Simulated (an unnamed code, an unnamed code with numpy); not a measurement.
# In2O3: band edges, effective masses and transport, part 2 of 2

How do electrons and holes move in In2O3? Find the band edges, their curvature and the transport coefficients against doping.

unnamed code; DFT PBEsol, scalar-relativistic, plane waves, PAW; PAW set soft_1.

So far. Step 5 (Band mesh and path): The path shows an indirect gap of 1.11 eV (valence top between Γ and S0, conduction bottom at Γ). The least direct gap is 1.17 eV. Step 8 (Curvature at the band edges): The refined gap is 1.111 eV, 4 meV under the value on the ground-state mesh, which misses an extremum.

### 9. Transport from the interpolated bands

The bands are interpolated by star functions and summed on a fine mesh. With rigid bands and one relaxation time τ, the Seebeck coefficient is free of τ and the conductivities scale with it.

This step: DFT PBEsol, scalar-relativistic, plane waves, PAW; PAW set soft_1 (unnamed code with numpy post-processing).

Numbers from this step:

- hole density-of-states mass at 300 K: 14.6 m_e, all valleys
- electron density-of-states mass at 300 K: 0.155 m_e, all valleys; rough where light
- gap used: 1.111 eV

Rigid bands, constant relaxation time; rows that the mesh does not resolve are left out; y agrees with x. Transport, by row, the first 40 of 43 rows:

| T (K) | doping (cm^-3, + holes) | mu - E_VBM (eV) | S x (uV/K) | S z (uV/K) | sigma/tau x (1/(Ω m s)) | sigma/tau z (1/(Ω m s)) | kappa_e/tau x (W/(m K s)) | kappa_e/tau z (W/(m K s)) | S² sigma/tau x (W/(m K² s)) | S² sigma/tau z (W/(m K² s)) | R_H, B along z (cm³/C) | Lorenz number (1e-8 V²/K²) | conductivity mass (m_e) | minority/majority carriers | mean S with tau ~ 1/DOS (uV/K) |
| --- | --- | --- | --- | --- | --- | --- | --- | --- | --- | --- | --- | --- | --- | --- | --- |
| 300 | -3.00e20 | 1.875 | -13.8 | -13 | 3.06e19 | 3.02e19 | 2.26e14 | 2.19e14 | 5.85e9 | 5.12e9 | -0.0209 | 2.45 | 0.278 | 1.50e-31 | -4 |
| 300 | -1.00e20 | 1.533 | -25.9 | -24.8 | 1.28e19 | 1.26e19 | 9.32e13 | 9.06e13 | 8.56e9 | 7.77e9 | -0.0627 | 2.42 | 0.221 | 2.50e-25 | -10.4 |
| 300 | -3.00e19 | 1.318 | -51.5 | -50.2 | 4.53e18 | 4.52e18 | 3.16e13 | 3.14e13 | 1.20e10 | 1.14e10 | -0.208 | 2.32 | 0.187 | 3.40e-21 | -28.4 |
| 300 | -1.00e18 | 1.106 | -256.5 | -256.4 | 1.72e17 | 1.76e17 | 9.88e11 | 9.90e11 | 1.13e10 | 1.16e10 | -6.27 | 1.9 | 0.162 | 3.70e-16 | -199.5 |
| 300 | -1.00e17 | 1.041 | -449.9 | -450.3 | 1.74e16 | 1.77e16 | 9.72e10 | 9.72e10 | 3.51e9 | 3.59e9 | -62.7 | 1.85 | 0.161 | 4.50e-14 | -390.5 |
| 300 | 1.00e17 | 0.2468 | 995.7 | 996.9 | 7.71e14 | 1.15e15 | 3.25e9 | 5.28e9 | 7.64e8 | 1.14e9 | 53.2 | 1.46 | 3.15 | 4.60e-14 | 950.1 |
| 300 | 1.00e18 | 0.1873 | 797.2 | 798.5 | 7.71e15 | 1.15e16 | 3.25e10 | 5.28e10 | 4.90e9 | 7.31e9 | 5.32 | 1.46 | 3.15 | 4.60e-16 | 751.6 |
| 300 | 3.00e18 | 0.1589 | 702.6 | 703.8 | 2.31e16 | 3.44e16 | 9.74e10 | 1.58e11 | 1.14e10 | 1.70e10 | 1.77 | 1.46 | 3.15 | 5.10e-17 | 657 |
| 300 | 1.00e19 | 0.1277 | 598.9 | 600.1 | 7.70e16 | 1.14e17 | 3.25e11 | 5.28e11 | 2.76e10 | 4.12e10 | 0.532 | 1.46 | 3.15 | 4.60e-18 | 553.2 |
| 300 | 3.00e19 | 0.0992 | 504.3 | 505.6 | 2.31e17 | 3.43e17 | 9.74e11 | 1.58e12 | 5.87e10 | 8.77e10 | 0.177 | 1.46 | 3.15 | 5.10e-19 | 458.6 |
| 300 | 1.00e20 | 0.0675 | 400.9 | 402.3 | 7.66e17 | 1.14e18 | 3.25e12 | 5.28e12 | 1.23e11 | 1.84e11 | 0.053 | 1.47 | 3.17 | 4.50e-20 | 355 |
| 300 | 3.00e20 | 0.0377 | 307.3 | 309.1 | 2.27e18 | 3.36e18 | 9.77e12 | 1.59e13 | 2.14e11 | 3.21e11 | 0.0175 | 1.49 | 3.21 | 4.70e-21 | 260.8 |
| 300 | 1.00e21 | 0.0016 | 207.4 | 210.8 | 7.20e18 | 1.07e19 | 3.25e13 | 5.30e13 | 3.10e11 | 4.74e11 | 0.00508 | 1.57 | 3.37 | 3.50e-22 | 159.4 |
| 600 | -3.00e20 | 1.87 | -28.7 | -28.3 | 3.06e19 | 2.99e19 | 4.42e14 | 4.32e14 | 2.52e10 | 2.40e10 | -0.0209 | 2.41 | 0.279 | 2.60e-15 | -7.8 |
| 600 | -1.00e20 | 1.526 | -50.5 | -50.4 | 1.27e19 | 1.24e19 | 1.77e14 | 1.75e14 | 3.23e10 | 3.16e10 | -0.0627 | 2.33 | 0.224 | 6.20e-12 | -21.7 |
| 600 | -3.00e19 | 1.305 | -97.5 | -96.2 | 4.42e18 | 4.39e18 | 5.70e13 | 5.66e13 | 4.20e10 | 4.07e10 | -0.209 | 2.15 | 0.192 | 1.50e-9 | -57.3 |
| 600 | -1.00e19 | 1.187 | -164.8 | -163 | 1.57e18 | 1.58e18 | 1.87e13 | 1.87e13 | 4.27e10 | 4.20e10 | -0.627 | 1.98 | 0.179 | 4.30e-8 | -115.6 |
| 600 | -3.00e18 | 1.101 | -256.3 | -254.6 | 4.85e17 | 4.90e17 | 5.50e12 | 5.50e12 | 3.19e10 | 3.18e10 | -2.09 | 1.88 | 0.174 | 7.70e-7 | -200.8 |
| 600 | -1.00e18 | 1.036 | -347.1 | -345.5 | 1.63e17 | 1.65e17 | 1.82e12 | 1.82e12 | 1.96e10 | 1.97e10 | -6.28 | 1.85 | 0.172 | 8.00e-6 | -289 |
| 600 | -1.00e17 | 0.914 | -543.6 | -542 | 1.64e16 | 1.66e16 | 1.83e11 | 1.83e11 | 4.84e9 | 4.88e9 | -62.8 | 1.85 | 0.171 | 8.50e-4 | -484.3 |
| 600 | 1.00e17 | 0.5483 | 1023 | 1048 | 5.38e14 | 8.24e14 | 4.54e10 | 4.88e10 | 5.63e8 | 9.06e8 | -0.919 | 12.2 | 4.45 | 8.50e-4 | -966.8 |
| 600 | 1.00e18 | 0.4293 | 882.2 | 888.1 | 5.24e15 | 8.10e15 | 4.85e10 | 7.15e10 | 4.08e9 | 6.38e9 | 5.1 | 1.51 | 4.55 | 8.60e-6 | 704.5 |
| 600 | 3.00e18 | 0.3725 | 788 | 793.8 | 1.57e16 | 2.43e16 | 1.34e11 | 2.03e11 | 9.75e9 | 1.53e10 | 1.72 | 1.41 | 4.55 | 9.50e-7 | 739 |
| 600 | 1.00e19 | 0.3102 | 684.4 | 690.1 | 5.23e16 | 8.09e16 | 4.43e11 | 6.73e11 | 2.45e10 | 3.85e10 | 0.515 | 1.4 | 4.56 | 8.50e-8 | 645.4 |
| 600 | 3.00e19 | 0.2533 | 589.7 | 595.5 | 1.57e17 | 2.43e17 | 1.33e12 | 2.02e12 | 5.46e10 | 8.60e10 | 0.172 | 1.4 | 4.56 | 9.50e-9 | 551.7 |
| 600 | 1.00e20 | 0.1908 | 486.2 | 492 | 5.22e17 | 8.06e17 | 4.43e12 | 6.71e12 | 1.23e11 | 1.95e11 | 0.0514 | 1.4 | 4.57 | 8.50e-10 | 448.4 |
| 600 | 3.00e20 | 0.1331 | 392.1 | 397.9 | 1.55e18 | 2.40e18 | 1.33e13 | 2.01e13 | 2.39e11 | 3.80e11 | 0.017 | 1.41 | 4.61 | 9.30e-11 | 354.6 |
| 600 | 1.00e21 | 0.0678 | 290.3 | 296.2 | 5.03e18 | 7.82e18 | 4.41e13 | 6.64e13 | 4.24e11 | 6.86e11 | 0.00503 | 1.44 | 4.73 | 7.90e-12 | 254.2 |
| 900 | -3.00e20 | 1.862 | -43 | -42.3 | 3.03e19 | 2.97e19 | 6.45e14 | 6.29e14 | 5.61e10 | 5.30e10 | -0.0209 | 2.36 | 0.281 | 9.00e-10 | -12.3 |
| 900 | -1.00e20 | 1.514 | -75 | -74.7 | 1.24e19 | 1.22e19 | 2.50e14 | 2.47e14 | 6.99e10 | 6.82e10 | -0.063 | 2.24 | 0.228 | 2.40e-7 | -35.1 |
| 900 | -3.00e19 | 1.283 | -136.5 | -135.2 | 4.26e18 | 4.23e18 | 7.83e13 | 7.77e13 | 7.94e10 | 7.73e10 | -0.21 | 2.04 | 0.199 | 1.60e-5 | -86.7 |
| 900 | -1.00e19 | 1.149 | -213.6 | -211.8 | 1.50e18 | 1.50e18 | 2.60e13 | 2.59e13 | 6.84e10 | 6.73e10 | -0.63 | 1.92 | 0.188 | 2.70e-4 | -157.9 |
| 900 | -3.00e18 | 1.036 | -309.7 | -307.7 | 4.62e17 | 4.63e17 | 7.86e12 | 7.89e12 | 4.43e10 | 4.38e10 | -2.09 | 1.89 | 0.184 | 0.0038 | -251 |
| 900 | -1.00e18 | 0.948 | -398.1 | -395.4 | 1.60e17 | 1.61e17 | 3.01e12 | 3.20e12 | 2.53e10 | 2.51e10 | -6.08 | 2.13 | - | 0.034 | -339.6 |
| 900 | -1.00e17 | 0.8359 | -494.5 | -478.4 | 3.95e16 | 4.00e16 | 2.14e12 | 2.95e12 | 9.66e9 | 9.16e9 | -24.3 | 6.75 | - | 0.6 | -460.3 |
| 900 | 1.00e17 | 0.7965 | -493.7 | -455.3 | 2.45e16 | 2.52e16 | 2.81e12 | 4.07e12 | 5.98e9 | 5.23e9 | -38 | 14.5 | - | 0.6 | -513.7 |
| 900 | 1.00e18 | 0.6867 | 17.6 | 196.2 | 1.01e16 | 1.27e16 | 6.00e12 | 7.51e12 | 3150000 | 4.87e8 | -53.5 | 65.8 | - | 0.036 | -675.6 |
| 900 | 3.00e18 | 0.6039 | 622.4 | 691.6 | 1.48e16 | 2.20e16 | 4.21e12 | 4.47e12 | 5.73e9 | 1.05e10 | -7.58 | 27.7 | 4.93 | 0.0042 | -722.2 |
| 900 | 1.00e19 | 0.5108 | 712 | 718.6 | 4.32e16 | 6.72e16 | 1.93e12 | 2.12e12 | 2.19e10 | 3.47e10 | 0.161 | 4.33 | 5.51 | 3.80e-4 | -448.9 |
| 900 | 3.00e19 | 0.4256 | 637.1 | 636.7 | 1.28e17 | 2.00e17 | 2.10e12 | 2.65e12 | 5.19e10 | 8.11e10 | 0.15 | 1.67 | 5.57 | 4.30e-5 | 251 |

Mean of the diagonal. Table of Seebeck coefficient by p-type doping:

| p-type doping (cm^-3) | 300 K (μV/K) | 600 K (μV/K) | 900 K (μV/K) |
| --- | --- | --- | --- |
| 1.0e17 | 996 | 1031 | -481 |
| 1.0e18 | 798 | 884 | 77.1 |
| 3.0e18 | 703 | 790 | 646 |
| 1.0e19 | 599 | 686 | 714 |
| 3.0e19 | 505 | 592 | 637 |
| 1.0e20 | 401 | 488 | 535 |
| 3.0e20 | 308 | 394 | 441 |
| 1.0e21 | 209 | 292 | 338 |

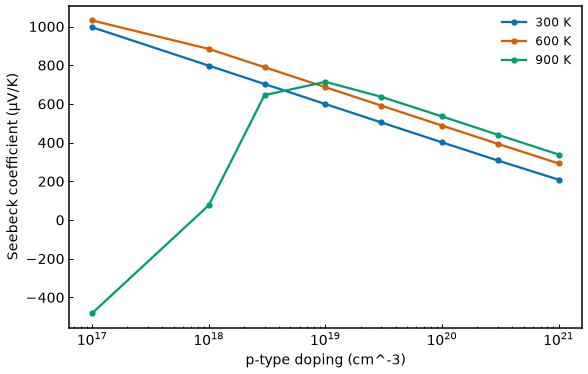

Seebeck coefficient against p-type doping.

The density of states has structure finer than the step of the table below, so its rows give means over 0.2 eV, whole bins alone (the curve runs from -1.5 to 2.6 eV). Peaks (eV: height): -1.14: 12.8, -0.44: 13.8, -0.14: 29.1.

The density of states by energy, zero at the valence-band maximum; means over each step:

| energy (eV) | density of states (states/eV/cell) |
| --- | --- |
| -1.4 | 7.54 |
| -1.2 | 9.53 |
| -1.0 | 8.67 |
| -0.8 | 9.30 |
| -0.6 | 9.69 |
| -0.4 | 11.7 |
| -0.2 | 19.5 |
| 0.0 | 5.10 |
| 0.2 | 0 |
| 0.4 | 0 |
| 0.6 | 0 |
| 0.8 | 0 |
| 1.0 | 0 |
| 1.2 | 0.0160 |
| 1.4 | 0.0384 |
| 1.6 | 0.0621 |
| 1.8 | 0.0863 |
| 2.0 | 0.115 |
| 2.2 | 0.146 |
| 2.4 | 0.185 |

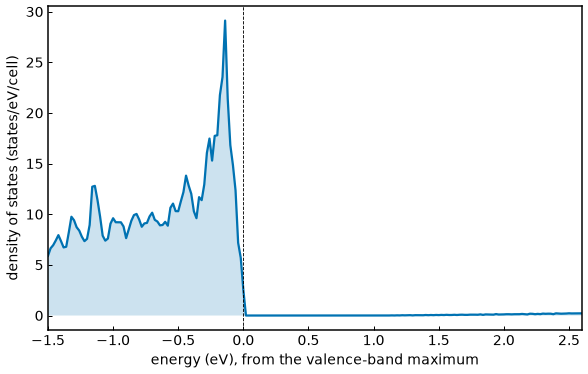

Density of states against energy.

The hot, lightly doped rows show conduction by both carriers. Its onset is set by the gap, which a semilocal level does not get right.

Settings: bands on 12×12×12 points, 1094 star functions (5 a point), sums on 70×70×70; no shift of the gap.

The thermal density-of-states mass of electrons, 0.15 mₑ, agrees with 0.15 mₑ from the curvature and the valley count.

### 10. What came out

```
gap                                                      : 1.111 eV, indirect
valence-band maximum                                     : k = (0.03, 0.03, 0.32)
conduction-band minimum                                  : Γ
electron masses (mₑ)                                     : 0.15, 0.152, 0.152
hole masses (mₑ)                                         : 1.58, 3.66, 28.4
hole valleys                                             : 6
Seebeck coefficient at 300 K, p-type 1e19 cm⁻³ (x, y, z) : 599, 599, 600 µV/K
```

In2O3 has an indirect gap of 1.11 eV at this level, from k = (0.03, 0.03, 0.32) to Γ, with conductivity masses of 0.15 mₑ (from the curvature) for electrons and 3.2 mₑ for holes. The conduction valley is nearly isotropic. At 1e20 cm⁻³ and 300 K the power factor over τ is larger for holes, by a factor of 17; equal relaxation times are assumed, which favours heavy bands. At low doping and high temperature, carriers excited across this gap cut the Seebeck coefficient and raise the Lorenz number. Between 1e17 and 1e18 cm⁻³ the Seebeck coefficient of holes falls by 198 µV/K, the (k/e) ln 10 = 198 µV/K a decade of a non-degenerate gas. At 300 K and 1e18 cm⁻³ the holes give a Lorenz number of 1.46e-8 V²/K², against 1.86e-8 for one parabolic band: bands that are flat along one direction or narrow against kT pull it down (1.49e-8 in two dimensions). Semilocal functionals usually give gaps that are too small, and light masses that are too light along with them. Spin–orbit coupling is left out, which can shift and split bands of the heavier elements. A valley off the symmetry points is so flat that its masses mean little at room temperature. The PAW files were made for PBE, whichever functional acts on the valence electrons.

Calculation against experiment:

```
                 quantity  measured           PBEsol
band gap (least gap) (eV)      3.08  1.11 (-1.97 eV)
```

Measured values from pmc:11650617 (2024).

Verdict: The band gap is off by -1.97 eV. Local and semilocal functionals usually give gaps below the measured ones. An optical gap can lie under the band gap by the exciton's binding. Spin-orbit coupling, left out here, can change the gap with such heavy elements. Zero-point and thermal motion shift the measured gap.

Measured cost of this study's runs, whether or not they are used above (unnamed code, PBEsol, In2O3, 10 atoms, k-mesh 6×6×6, cutoff 600 eV), all on 4 threads of Arm Neoverse V2, shared host:

| run | dense mesh | runs | wall time |
| --- | --- | --- | --- |
| SCF | – | 1 | 4.9 s |
| cell relaxation | – | 2 | 13 to 24 s each |
| SCF, dense-mesh levels and bands, from a saved state | 12×12×12 | 1 | 26 s |
| SCF and states at listed k-points, from a saved state | – | 3 | 7.4 to 20 s each |

Each time is that of one step. Some steps read the files of earlier runs, which need not all be listed here.

[Launcher and loader lines and one remark on files are left out of these logs.]

[Logs are printed without paths, hosts, clocks, repeated set-up lines and the standing remarks that a program may print on its own settings, such as how far it seeks lower states.]

[Hosts, paths, dates, database ids (printed as entryN), source tags and the programs' standing remarks are cut or masked in the printed files.]
